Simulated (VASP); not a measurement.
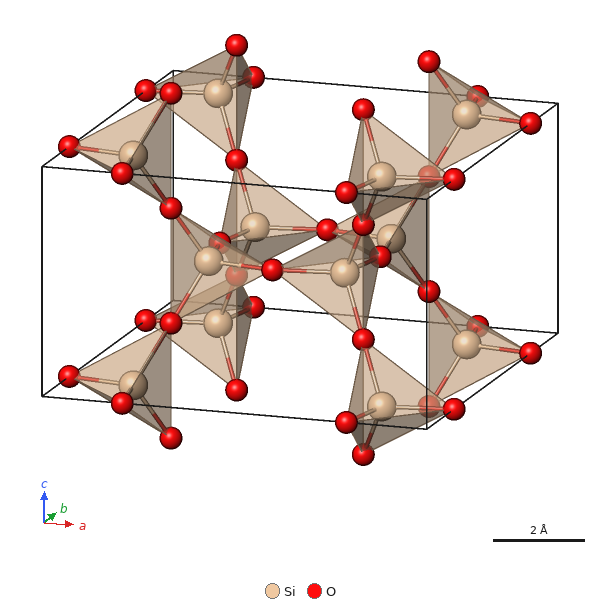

*The structure as given in the input (polyhedral view of the cell 2 times as large as that of the calculation, set on its symmetry axes, seen slightly off an axis; polyhedra are completed across the faces of the cell).*

Efg calculation, with input and output: SiO2 (part 1 of 2)

The run: efg calculation of SiO2 (12 atoms in the cell). Method and program: Kohn-Sham DFT of a periodic cell, PBEsol, VASP PAW PBE potentials, recommended, no spin polarisation (VASP 6.6.1).

The structure derives from a Materials Project entry.

**OSZICAR**
```
N       E                     dE             d eps       ncg     rms          rms(c)
DAV:   1     0.486764401556E+03    0.48676E+03   -0.32174E+04  1404   0.146E+03
DAV:   2    -0.639212535369E+02   -0.55069E+03   -0.53589E+03  1836   0.342E+02
DAV:   3    -0.110493599463E+03   -0.46572E+02   -0.46399E+02  1642   0.111E+02
DAV:   4    -0.111318788597E+03   -0.82519E+00   -0.82342E+00  1680   0.159E+01
DAV:   5    -0.111338646830E+03   -0.19858E-01   -0.19852E-01  1621   0.235E+00    0.297E+01
RMM:   6    -0.984374854559E+02    0.12901E+02   -0.49858E+01  1620   0.331E+01    0.137E+01
RMM:   7    -0.986089511846E+02   -0.17147E+00   -0.70531E+00  1655   0.107E+01    0.557E+00
RMM:   8    -0.985433427893E+02    0.65608E-01   -0.57594E-01  1654   0.441E+00    0.144E+00
RMM:   9    -0.985689722164E+02   -0.25629E-01   -0.16954E-01  1655   0.249E+00    0.587E-01
RMM:  10    -0.985879767232E+02   -0.19005E-01   -0.15736E-01  1657   0.173E+00    0.614E-01
RMM:  11    -0.985798710695E+02    0.81057E-02   -0.37794E-02  1654   0.101E+00    0.602E-02
RMM:  12    -0.985816434762E+02   -0.17724E-02   -0.15538E-02  1653   0.661E-01    0.198E-01
RMM:  13    -0.985807916795E+02    0.85180E-03   -0.18205E-03  1686   0.217E-01    0.844E-02
RMM:  14    -0.985807305817E+02    0.61098E-04   -0.12150E-03  1662   0.162E-01    0.155E-02
RMM:  15    -0.985807539244E+02   -0.23343E-04   -0.15659E-04  1732   0.492E-02    0.162E-02
RMM:  16    -0.985807573951E+02   -0.34707E-05   -0.31609E-05  1812   0.195E-02    0.112E-02
RMM:  17    -0.985807561162E+02    0.12789E-05   -0.55451E-06  1675   0.114E-02    0.590E-03
RMM:  18    -0.985807557935E+02    0.32270E-06   -0.73958E-06  1656   0.128E-02    0.216E-03
RMM:  19    -0.985807558386E+02   -0.45144E-07   -0.71884E-07  1656   0.458E-03    0.407E-04
RMM:  20    -0.985807558990E+02   -0.60418E-07   -0.29188E-07  1757   0.231E-03    0.111E-03
RMM:  21    -0.985807558915E+02    0.75279E-08   -0.98527E-08  1637   0.162E-03
   1 F= -.98580756E+02 E0= -.98580756E+02  d E =-.117168E-24
```

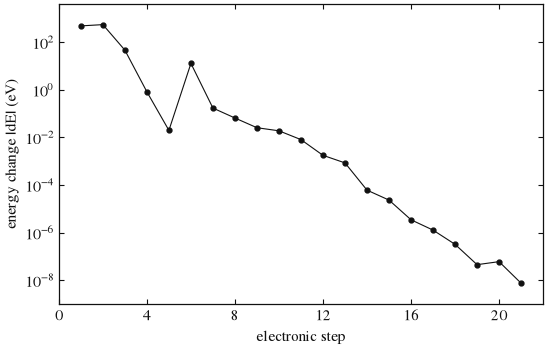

*Convergence of the self-consistent field: energy change |dE| against the electronic step.*

It takes 21 electronic steps. The density is held fixed in the first few steps, and dE rises again when its update begins.

**Parts of OUTCAR**
```
PREC = Accurate
   ENCUT = 520
   EDIFF = 1E-8
   ISMEAR = 0
   LREAL = False
   LASPH = True
   NELM = 60
   ISIF = 2
   GGA = PS

 ion  position               nearest neighbor table
   1  0.823  0.823  0.646-   9 1.60  12 1.60   5 1.61   7 1.61
   2  0.177  0.823  0.000-  10 1.60  11 1.60   5 1.61   6 1.61
   3  0.823  0.177  0.000-  11 1.60  10 1.60   7 1.61   8 1.61
   4  0.177  0.177  0.354-  12 1.60   9 1.60   6 1.61   8 1.61
   5  0.000  0.791  0.791-   1 1.61   2 1.61
   6  0.209  0.000  0.209-   2 1.61   4 1.61
   7  0.791  0.000  0.791-   1 1.61   3 1.61
   8  0.000  0.209  0.209-   3 1.61   4 1.61
   9  0.000  0.000  0.500-   1 1.60   4 1.60
  10  0.500  0.000  0.000-   2 1.60   3 1.60
  11  0.000  0.500  0.000-   3 1.60   2 1.60
  12  0.500  0.500  0.500-   4 1.60   1 1.60

  LATTYP: Found a body centered tetragonal cell.
 ALAT       =     8.9440810400
 C/A-ratio  =     0.5840220674

  Lattice vectors:

 A1 = (  -4.4720405200,   4.4720405200,   2.6117703500)
 A2 = (   4.4720405200,  -4.4720405200,   2.6117703500)
 A3 = (   4.4720405200,   4.4720405200,  -2.6117703500)

Analysis of symmetry for initial positions (statically):
=====================================================================
 Subroutine PRICEL returns:
 Original cell was already a primitive cell.

 Routine SETGRP: Setting up the symmetry group for a
 body centered tetragonal supercell.

 Subroutine GETGRP returns: Found 16 space group operations
 (whereof 16 operations were pure point group operations)
 out of a pool of 16 trial point group operations.

The static configuration has the point symmetry D_4h.

Analysis of symmetry for dynamics (positions and initial velocities):
=====================================================================
 Subroutine PRICEL returns:
 Original cell was already a primitive cell.

 Routine SETGRP: Setting up the symmetry group for a
 body centered tetragonal supercell.

 Subroutine GETGRP returns: Found 16 space group operations
 (whereof 16 operations were pure point group operations)
 out of a pool of 16 trial point group operations.

The dynamic configuration has the point symmetry D_4h.

 Subroutine INISYM returns: Found 16 space group operations
 (whereof 16 operations are pure point group operations),
 and found     1 'primitive' translations

----------------------------------------------------------------------------------------

                                     Primitive cell

  volume of cell :     208.9327

  direct lattice vectors                    reciprocal lattice vectors
    -4.472040520  4.472040520  2.611770350     0.000000000  0.111805785  0.191441028
     4.472040520 -4.472040520  2.611770350     0.111805785  0.000000000  0.191441028
     4.472040520  4.472040520 -2.611770350     0.111805785  0.111805785  0.000000000

  length of vectors
     6.842487646  6.842487646  6.842487646     0.221698445  0.221698445  0.158117257

  position of ions in fractional coordinates (direct lattice)
     0.823111420  0.823111420  0.646222840
     0.176888580  0.823111420  0.000000000
     0.823111420  0.176888580  0.000000000
     0.176888580  0.176888580  0.353777160
     0.000000000  0.791451340  0.791451340
     0.208548660  0.000000000  0.208548660
     0.791451340  0.000000000  0.791451340
     0.000000000  0.208548660  0.208548660
     0.000000000  0.000000000  0.500000000
     0.500000000  0.000000000  0.000000000
     0.000000000  0.500000000  0.000000000
     0.500000000  0.500000000  0.500000000

  ion indices of the primitive-cell ions
   primitive index   ion index
                 1           1
                 2           2
                 3           3
                 4           4
                 5           5
                 6           6
                 7           7
                 8           8
                 9           9
                10          10
                11          11
                12          12

----------------------------------------------------------------------------------------

 KPOINTS: Automatic mesh

Automatic generation of k-mesh.
 Grid dimensions read from file:
 generate k-points for:    5    5    5

 Generating k-lattice:

  Cartesian coordinates                     Fractional coordinates (reciprocal lattice)
     0.000000000  0.022361157  0.038288206     0.200000000  0.000000000  0.000000000
     0.022361157  0.000000000  0.038288206     0.000000000  0.200000000  0.000000000
     0.022361157  0.022361157  0.000000000     0.000000000  0.000000000  0.200000000

  Length of vectors
     0.044339689  0.044339689  0.031623451

  Shift w.r.t. Gamma in fractional coordinates (k-lattice)
     0.000000000  0.000000000  0.000000000

 Subroutine IBZKPT returns following result:
 ===========================================

 Found     18 irreducible k-points:

 Following reciprocal coordinates:
            Coordinates               Weight
  0.000000  0.000000  0.000000      1.000000
  0.200000 -0.000000  0.000000      8.000000
  0.400000  0.000000  0.000000      8.000000
  0.200000  0.200000  0.000000      8.000000
  0.400000  0.200000  0.000000     16.000000
 -0.400000  0.200000  0.000000     16.000000
 -0.200000  0.200000  0.000000      4.000000
  0.400000  0.400000 -0.000000      8.000000
 -0.400000  0.400000  0.000000      4.000000
  0.200000  0.200000  0.200000      8.000000
 -0.200000  0.200000  0.200000      4.000000
 -0.400000  0.400000  0.200000      8.000000
 -0.200000  0.400000  0.200000      8.000000
 -0.400000 -0.400000  0.200000      8.000000
 -0.200000 -0.400000  0.200000      8.000000
 -0.200000 -0.200000  0.200000      2.000000
 -0.400000  0.400000  0.400000      4.000000
 -0.400000 -0.400000  0.400000      2.000000
   k-points           NKPTS =     18   k-points in BZ     NKDIM =     18   number of bands    NBANDS=     39
   number of dos      NEDOS =    301   number of ions     NIONS =     12
   total plane-waves  NPLWV = 157464
   dimension x,y,z NGX =    54 NGY =   54 NGZ =   54
   dimension x,y,z NGXF=   108 NGYF=  108 NGZF=  108
   ions per type =               4   8
   NGX,Y,Z   is equivalent  to a cutoff of  13.12, 13.12, 13.12 a.u.
   NGXF,Y,Z  is equivalent  to a cutoff of  26.24, 26.24, 26.24 a.u.
 SYSTEM =  unknown system
   PREC   = accura    normal or accurate (medium, high low for compatibility)
   ISTART =      0    job   : 0-new  1-cont  2-samecut
   ICHARG =      2    charge: 1-file 2-atom 10-const
   ISPIN  =      1    spin polarized calculation?
   LNONCOLLINEAR =      F non collinear calculations
   LSORBIT =      F    spin-orbit coupling
   LASPH  =      T    aspherical Exc in radial PAW
   ENCUT  =  520.0 eV  38.22 Ry    6.18 a.u.  12.72 12.72 12.72*2*pi/ulx,y,z
   NELM   =     60;   NELMIN=  2; NELMDL= -5     # of ELM steps
   EDIFF  = 0.1E-07   stopping-criterion for ELM
   LREAL  =      F    real-space projection
   EDIFFG = 0.1E-06   stopping-criterion for IOM
   NSW    =      0    number of steps for IOM
   IBRION =     -1    ionic relax: 0-MD 1-quasi-New 2-CG
   NFREE  =      0    steps in history (QN), initial steepest desc. (CG)
   ISIF   =      2    stress and relaxation
   ISYM   =      2    0-nonsym 1-usesym 2-fastsym
   POTIM  = 0.5000    time-step for ionic-motion
   TEBEG  =    0.0;   TEEND  =   0.0 temperature during run
   PSTRESS=    0.0 pullay stress
   NELECT =      64.0000    total number of electrons
   NUPDOWN=      -1.0000    fix difference up-down
   EMIN   =  10.00;   EMAX   =-10.00  energy-range for DOS
   EFERMI =   0.00;   METHOD = LEGACY
   ISMEAR =     0;   SIGMA  =   0.02  broadening in eV -4-tet -1-fermi 0-gaus
   EFERMI_NEDOS =   21; number of points for ismear=-14 and -15
   IALGO  =     68    algorithm
   IMIX   =      4    mixing-type and parameters
     AMIX     =   0.40;   BMIX     =  1.00
     AMIX_MAG =   1.60;   BMIX_MAG =  1.00
  volume/ion in A,a.u.               =      17.41       117.50
  Fermi-wavevector in a.u.,A,eV,Ry     =   1.103569  2.085442 16.570042  1.217864
  Thomas-Fermi vector in A             =   2.240029
   LORBIT       =      0    0 simple, 1 ext, 2 COOP (PROOUT), +10 PAW based schemes
   GGA     = PS    functional components
   LHFCALC =     F    Hartree Fock is set to
   AEXX    =    0.0000 exact exchange contribution
   IVDW    =     0    specifies the selected vdW correction
   LEPSILON=     F    determine dielectric tensor
   LRPA    =     F    only Hartree local field effects (RPA)
 non-spin polarized calculation
 RMM-DIIS sequential band-by-band and
 Gauss-broadening in eV      SIGMA  =   0.02
  energy-cutoff  :      520.00
  volume of cell :      208.93
 maximum number of plane-waves:      5646
 NGX is ok and might be reduce to    54
   NGX = 25   NGY = 25   NGZ = 25

 number of electron      64.0000008 magnetization

 Free energy of the ion-electron system (eV)
  ---------------------------------------------------
  ext. energy  EPLUGINS =         0.00000000
  ---------------------------------------------------
  free energy    TOTEN  =       -98.58075589 eV

  energy without entropy =      -98.58075589  energy(sigma->0) =      -98.58075589

 E-fermi :  -0.9911     XC(G=0):  -7.3745     alpha+bet : -7.4591

 val. band max:       -1.1318078365   @ k =  -0.4000   0.4000   0.4000
 cond. band min:       4.3959017629   @ k =   0.0000   0.0000   0.0000
 fundamental gap:      5.5277095994
 Fermi energy:        -0.9910972177

 k-point     1 :       0.0000    0.0000    0.0000
  band No.  band energies     occupation
      1     -20.5522      2.00000
      2     -19.6788      2.00000
      3     -19.1246      2.00000
      4     -19.1246      2.00000
      5     -18.5188      2.00000
      6     -18.4832      2.00000
      7     -18.4832      2.00000
      8     -18.4641      2.00000
      9     -10.1475      2.00000
     10     -10.1475      2.00000
     11      -8.5807      2.00000
     12      -7.1565      2.00000
     13      -6.9721      2.00000
     14      -6.9721      2.00000
     15      -6.6285      2.00000
     16      -6.5851      2.00000
     17      -4.4850      2.00000
     18      -3.9308      2.00000
     19      -3.9308      2.00000
     20      -3.7688      2.00000
     21      -3.2578      2.00000
     22      -3.2044      2.00000
     23      -3.2044      2.00000
     24      -3.1152      2.00000
     25      -3.1152      2.00000
     26      -2.5527      2.00000
     27      -2.5097      2.00000
     28      -2.5097      2.00000
     29      -1.9585      2.00000
     30      -1.8059      2.00000
     31      -1.1447      2.00000
     32      -1.1366      2.00000
     33       4.3959      0.00000
     34       7.3073      0.00000
     35       7.3615      0.00000
     36       7.8170      0.00000
     37       8.0270      0.00000
     38       8.4813      0.00000
     39       8.4877      0.00000

 k-point     2 :       0.2000   -0.0000    0.0000
  band No.  band energies     occupation
      1     -20.4542      2.00000
      2     -19.6739      2.00000
      3     -19.2700      2.00000
      4     -19.1278      2.00000
      5     -18.5166      2.00000
      6     -18.4889      2.00000
      7     -18.4867      2.00000
      8     -18.4678      2.00000
      9     -10.0773      2.00000
     10      -9.8492      2.00000
     11      -8.7389      2.00000
     12      -7.2926      2.00000
     13      -6.9094      2.00000
     14      -6.8890      2.00000
     15      -6.6491      2.00000
     16      -6.5204      2.00000
     17      -4.4806      2.00000
     18      -4.0090      2.00000
     19      -3.9358      2.00000
     20      -3.7802      2.00000
     21      -3.5347      2.00000
     22      -3.2425      2.00000
     23      -3.2097      2.00000
     24      -3.0435      2.00000
     25      -2.9195      2.00000
     26      -2.5896      2.00000
     27      -2.5258      2.00000
     28      -2.4517      2.00000
     29      -2.0587      2.00000
     30      -1.8950      2.00000
     31      -1.4237      2.00000
     32      -1.2057      2.00000
     33       4.8563      0.00000
     34       7.3760      0.00000
     35       7.7339      0.00000
     36       8.0442      0.00000
     37       8.1243      0.00000
     38       8.4881      0.00000
     39       8.6517      0.00000
```

Command: `mpirun -np 1 vasp_std > vasp.out`.
